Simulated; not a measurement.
# C3H4ClF: one molecule under many settings

Aim: run C3H4ClF under a spread of inputs, and see what each costs and gives.

Program: an electronic-structure code, Gaussian basis. Level of theory: the settings change from run to run. These are calculated values, not measurements.

**1. The molecule**

The structure was relaxed beforehand with PBE0-D4 in a triple-zeta def2 set.

SMILES `C=C(Cl)CF`, 9 atoms, charge 0, spin multiplicity 1.

Atoms are counted from 1 here; the program's logs count them from 0.

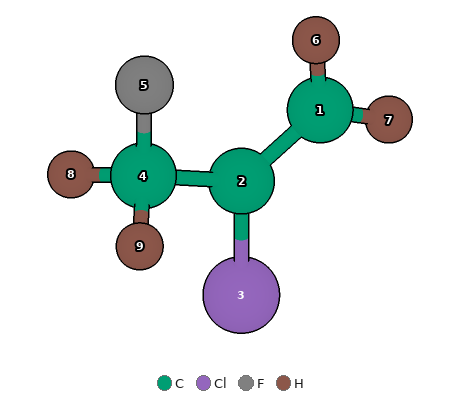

The geometry (carbon teal, chlorine purple, fluorine grey, hydrogen brown); atoms are numbered from 1 in the order of the file.

**2. BLYP/pcseg-2**

This run has multiplicity 3, D3(BJ) dispersion.

in.yaml reads:

```yaml
crystal:
  periodic: [false, false, false]
  atoms:
    - {symbol: C, position_ang: [0.513663, 0.866748, -0.981343]}
    - {symbol: C, position_ang: [0.505855, -0.077066, -0.059040]}
    - {symbol: Cl, position_ang: [1.936158, -0.930984, 0.407320]}
    - {symbol: C, position_ang: [-0.686449, -0.548329, 0.706320]}
    - {symbol: F, position_ang: [-1.814852, 0.134589, 0.326442]}
    - {symbol: H, position_ang: [-0.412729, 1.367105, -1.231881]}
    - {symbol: H, position_ang: [1.421969, 1.153160, -1.493124]}
    - {symbol: H, position_ang: [-0.847142, -1.617099, 0.529161]}
    - {symbol: H, position_ang: [-0.528074, -0.394422, 1.779046]}
basis:
  gaussian: {orbitals: pcseg-2}
magnetization: {spin_polarized: true, initial_magnetization: 2}
hamiltonian: {xc: {name: BLYP}, dispersion: d3bj}
output: {forces: true}
```

The run is started by

```
> dft run in.yaml --threads 2 --pin off --events-out ev --progress --plain --max-ram 4352MiB
```

The log of the run, shortened:

```text
Functional definition: BLYP
  name "BLYP"
  cite "Becke, Phys. Rev. A 38, 3098 (1988) doi:10.1103/PhysRevA.38.3098"
  cite "Lee, Yang & Parr, Phys. Rev. B 37, 785 (1988) doi:10.1103/PhysRevB.37.785"
[...]
1113 factors; their error is unknown
[...]
mean field -18412.06438938 eV, -676.6308861644 hartree, gradient 1.9e-5 eV, S^2 2.005319; 1 other end points of the search recorded, 0 dependent functions left out
[...]
reference -18412.06474722 eV, -676.6308993146 hartree; 25, 23 occupied and 185, 187 virtual orbitals, 1113 factors
Total energy: -18412.46589112 eV, -676.6456410810 hartree
Atom 0 at     0.513663     0.866748    -0.981343 Å, force     0.411583     6.504046    -6.445549 eV/Å
Atom 1 at     0.505855    -0.077066    -0.059040 Å, force    -0.317123    -6.800590     6.707516 eV/Å
Atom 2 at     1.936158    -0.930984     0.407320 Å, force     0.167773     0.154264    -0.193779 eV/Å
Atom 3 at    -0.686449    -0.548329     0.706320 Å, force     1.098967    -0.212164    -0.072873 eV/Å
Atom 4 at    -1.814852     0.134589     0.326442 Å, force    -1.018027     0.547569    -0.275895 eV/Å
Atom 5 at    -0.412729     1.367105    -1.231881 Å, force     0.019170     0.134480    -0.136559 eV/Å
Atom 6 at     1.421969     1.153160    -1.493124 Å, force    -0.025897     0.141240    -0.130208 eV/Å
Atom 7 at    -0.847142    -1.617099     0.529161 Å, force    -0.216278    -0.421852     0.081594 eV/Å
Atom 8 at    -0.528074    -0.394422     1.779046 Å, force    -0.120167    -0.046993     0.465751 eV/Å
Dipole moment:     0.136657    -0.103185     0.066074 e Å
```

Run time: 8 s. Hardware: 2 threads of Arm Neoverse V1, shared host.

Largest force 9.557 eV/Å, dipole 0.88 D, ⟨S²⟩ 2.005.

**3. RPA/pcseg-2**

This run has multiplicity 3, correlated electrons set to outside_noble_gas.

in.yaml: that of step 2 with these lines changed.

```diff
@@ -15,3 +15,3 @@
 magnetization: {spin_polarized: true, initial_magnetization: 2}
-hamiltonian: {xc: {name: BLYP}, dispersion: d3bj}
-output: {forces: true}
+hamiltonian: {xc: {name: HF}}
+correlation: {method: rpa, electrons: outside_noble_gas}
```

The command is unchanged.

The log of the run:

```text
Functional definition: HF
  name "HF"
  cite "Fock, Z. Phys. 61, 126 (1930) doi:10.1007/BF01340294"
  parent pbe
  exchange = exact_x
  correlation = 0
1260 factors; integrals over basis functions are off by at most 9.7e-4 eV
mean field evaluation 1: about -18358.3119 eV, gradient 2.4e1 eV
mean field evaluation 2: about -18358.3344 eV, gradient 2.4e1 eV
mean field evaluation 4: about -18362.0830 eV, gradient 3.8e0 eV
mean field evaluation 8: about -18362.3520 eV, gradient 3.3e-1 eV
mean field evaluation 16: about -18357.9131 eV, gradient 4.2e0 eV
mean field -18362.35456195 eV, -674.8040837008 hartree, gradient 1.5e-6 eV, S^2 2.026182; 1 other end points of the search recorded, 0 dependent functions left out
9 core orbitals not correlated: weight in the atoms' cores, before any rotation towards them, 1.000 or more for the frozen orbitals, at most 0.000 for the correlated occupied ones
reference -18362.35456195 eV, -674.8040837008 hartree; 16, 14 occupied and 185, 187 virtual orbitals, 1260 factors
Total energy: -18390.46600412 eV, -675.8371601458 hartree
```

Run time: 10 s. Hardware: 2 threads of Arm Neoverse V1, shared host; peak memory 0.52 GiB.

⟨S²⟩ 2.026.

**4. wB97X-V/6-31G**

Options: unrestricted orbitals, atoms shaken by 0.15 Å.

in.yaml reads:

```yaml
crystal:
  periodic: [false, false, false]
  atoms:
    - {symbol: C, position_ang: [0.737569, 1.091767, -0.961483]}
    - {symbol: C, position_ang: [0.439022, -0.218294, 0.117529]}
    - {symbol: Cl, position_ang: [1.628329, -0.830245, 0.104640]}
    - {symbol: C, position_ang: [-0.857775, -0.518727, 0.865736]}
    - {symbol: F, position_ang: [-1.667115, 0.216695, 0.204712]}
    - {symbol: H, position_ang: [-0.351441, 1.525246, -0.828658]}
    - {symbol: H, position_ang: [1.277586, 1.174507, -1.498384]}
    - {symbol: H, position_ang: [-1.036095, -1.596074, 0.706710]}
    - {symbol: H, position_ang: [-0.671142, -0.453785, 1.832164]}
basis:
  gaussian: {orbitals: 6-31G}
magnetization: {spin_polarized: true, initial_magnetization: 0}
hamiltonian: {xc: {name: wB97X-V}}
output: {forces: true}
```

The command is unchanged.

The log of the run, shortened:

```text
Functional definition: wB97X-V
  name "wB97X-V"
  cite "Mardirossian & Head-Gordon, Phys. Chem. Chem. Phys. 16, 9904 (2014) doi:10.1039/C3CP54374A"
  cite "Becke, J. Chem. Phys. 107, 8554 (1997) doi:10.1063/1.475007"
  cite "Vydrov & Van Voorhis, J. Chem. Phys. 133, 244103 (2010) doi:10.1063/1.3521275"
[...]
      + integral(e_c_pw_opposite_spin*poly(b97_u_opposite, cos0, cos1)) + vv10(b, c)
724 factors; integrals over basis functions are off by at most 2.2e-4 eV
247 factors; integrals over basis functions are off by at most 4.3e-6 eV
[...]
mean field -18394.74625736 eV, -675.9944565511 hartree, gradient 2.1e-5 eV, S^2 0.448826; 3 other end points of the search recorded, 0 dependent functions left out
[...]
reference -18394.74625629 eV, -675.9944565119 hartree; 24, 24 occupied and 33, 33 virtual orbitals, 724 factors
Total energy: -18394.74625629 eV, -675.9944565119 hartree
Atom 0 at     0.737569     1.091767    -0.961483 Å, force   -31.424046    -5.557142    27.767409 eV/Å
Atom 1 at     0.439022    -0.218294     0.117529 Å, force   -22.927700    19.953435    -5.571491 eV/Å
Atom 2 at     1.628329    -0.830245     0.104640 Å, force    29.246821   -18.625542     2.314826 eV/Å
Atom 3 at    -0.857775    -0.518727     0.865736 Å, force     6.075911    -4.732712    -3.968213 eV/Å
Atom 4 at    -1.667115     0.216695     0.204712 Å, force    -6.402975     4.183896    -1.845907 eV/Å
Atom 5 at    -0.351441     1.525246    -0.828658 Å, force     2.866703     0.400170    -1.547147 eV/Å
Atom 6 at     1.277586     1.174507    -1.498384 Å, force    23.095085     2.911676   -22.263079 eV/Å
Atom 7 at    -1.036095    -1.596074     0.706710 Å, force    -0.380124    -0.098262    -0.140997 eV/Å
Atom 8 at    -0.671142    -0.453785     1.832164 Å, force    -0.149675     1.564480     5.254600 eV/Å
Dipole moment:     0.016252    -0.297038     0.283288 e Å
```

Run time: 18 s. Hardware: 2 threads of Arm Neoverse V1, shared host.

Largest force 42.301 eV/Å, dipole 1.97 D, ⟨S²⟩ 0.449. The spin excess of 0.45 shows a contaminated determinant.

**5. wPBEh/def2-TZVPD**

Set apart from the defaults: charge -1, multiplicity 2, a grid of angular degree 11.

in.yaml reads:

```yaml
crystal:
  periodic: [false, false, false]
  atoms:
    - {symbol: C, position_ang: [0.513663, 0.866748, -0.981343]}
    - {symbol: C, position_ang: [0.505855, -0.077066, -0.059040]}
    - {symbol: Cl, position_ang: [1.936158, -0.930984, 0.407320]}
    - {symbol: C, position_ang: [-0.686449, -0.548329, 0.706320]}
    - {symbol: F, position_ang: [-1.814852, 0.134589, 0.326442]}
    - {symbol: H, position_ang: [-0.412729, 1.367105, -1.231881]}
    - {symbol: H, position_ang: [1.421969, 1.153160, -1.493124]}
    - {symbol: H, position_ang: [-0.847142, -1.617099, 0.529161]}
    - {symbol: H, position_ang: [-0.528074, -0.394422, 1.779046]}
basis:
  gaussian: {orbitals: def2-TZVPD, final_grid: {core_spheres: 5, valence_spheres: 4, degree: 11}}
total_charge: -1
magnetization: {spin_polarized: true, initial_magnetization: 1}
hamiltonian: {xc: {name: wPBEh}}
```

The command is unchanged.

The log of the run, shortened:

```text
Functional definition: wPBEh
  name "wPBEh"
  cite "Heyd, Scuseria & Ernzerhof, J. Chem. Phys. 118, 8207 (2003) doi:10.1063/1.1564060"
  cite "Krukau, Vydrov, Izmaylov & Scuseria, J. Chem. Phys. 125, 224106 (2006) doi:10.1063/1.2404663"
  cite "Heyd & Scuseria, J. Chem. Phys. 120, 7274 (2004) doi:10.1063/1.1668634"
  cite "Ernzerhof & Perdew, J. Chem. Phys. 109, 3313 (1998) doi:10.1063/1.476928"
  cite "Perdew, Burke & Ernzerhof, Phys. Rev. Lett. 77, 3865 (1996) doi:10.1103/PhysRevLett.77.3865"
  parent pbe
[...]
1231 factors; their error is unknown
138 factors; integrals over basis functions are off by at most 2.3e-6 eV
[...]
a density is far from that of the atoms, so the factors are made again for it
1608 factors; integrals over basis functions are off by at most 8.6e-4 eV
142 factors; integrals over basis functions are off by at most 9.7e-7 eV
[...]
mean field -18407.25571816 eV, -676.4541707564 hartree, gradient 5.2e-6 eV, S^2 0.750671; 0 other end points of the search recorded, 0 dependent functions left out
reference -18407.25577785 eV, -676.4541729499 hartree; 25, 24 occupied and 208, 209 virtual orbitals, 1608 factors
Total energy: -18407.25577785 eV, -676.4541729499 hartree
```

It took 88 s on 2 threads of Arm Neoverse V1, shared host; peak memory 1.2 GiB.

⟨S²⟩ 0.751.

**6. r2SCAN0/cc-pVTZ-DK**

Options: charge -1, multiplicity 2, D4 dispersion, relativity set to scalar.

in.yaml: that of step 5 with these lines changed.

```diff
@@ -13,5 +13,6 @@
 basis:
-  gaussian: {orbitals: def2-TZVPD, final_grid: {core_spheres: 5, valence_spheres: 4, degree: 11}}
+  gaussian: {orbitals: cc-pVTZ-DK}
 total_charge: -1
 magnetization: {spin_polarized: true, initial_magnetization: 1}
-hamiltonian: {xc: {name: wPBEh}}
+hamiltonian: {xc: {name: r2SCAN0}, dispersion: d4, pseudopotentials: {relativity: scalar}}
+output: {forces: true}
```

Launched as before.

The log of the run, shortened:

```text
Functional definition: r2SCAN0
  name "r2SCAN0"
  cite "Bursch, Neugebauer, Ehlert & Grimme, J. Chem. Phys. 156, 134105 (2022) doi:10.1063/5.0086040"
  cite "Furness, Kaplan, Ning, Perdew & Sun, J. Phys. Chem. Lett. 11, 8208 (2020) doi:10.1021/acs.jpclett.0c02405"
  cite "Furness, Kaplan, Ning, Perdew & Sun, J. Phys. Chem. Lett. 11, 9248 (2020) doi:10.1021/acs.jpclett.0c03077"
  parent r2scan
[...]
1214 factors; their error is unknown
[...]
mean field -18453.39667738 eV, -678.1498197321 hartree, gradient 4.8e-5 eV, S^2 0.757017; 4 other end points of the search recorded, 0 dependent functions left out
[...]
reference -18453.39668629 eV, -678.1498200595 hartree; 25, 24 occupied and 185, 186 virtual orbitals, 1214 factors
Total energy: -18453.45619188 eV, -678.1520068499 hartree
Relativity: scalar
Atom 0 at     0.513663     0.866748    -0.981343 Å, force     0.263985     3.615690    -3.589447 eV/Å
Atom 1 at     0.505855    -0.077066    -0.059040 Å, force    -1.456497    -3.042112     3.329625 eV/Å
Atom 2 at     1.936158    -0.930984     0.407320 Å, force     0.540919    -0.399041     0.249793 eV/Å
Atom 3 at    -0.686449    -0.548329     0.706320 Å, force     1.779534     0.209191    -0.662657 eV/Å
Atom 4 at    -1.814852     0.134589     0.326442 Å, force    -0.381523     0.063132     0.035945 eV/Å
Atom 5 at    -0.412729     1.367105    -1.231881 Å, force     0.236391    -0.019849    -0.042389 eV/Å
Atom 6 at     1.421969     1.153160    -1.493124 Å, force    -0.199313     0.047257     0.006729 eV/Å
Atom 7 at    -0.847142    -1.617099     0.529161 Å, force    -0.431983    -0.399439     0.168390 eV/Å
Atom 8 at    -0.528074    -0.394422     1.779046 Å, force    -0.351512    -0.074827     0.504011 eV/Å
Dipole moment:    -0.126064    -0.380108     0.402137 e Å
```

It took 22 s on 2 threads of Arm Neoverse V1, shared host; peak memory 0.7 GiB.

Largest force 5.102 eV/Å, ⟨S²⟩ 0.757.

[end of part 1 of 2]
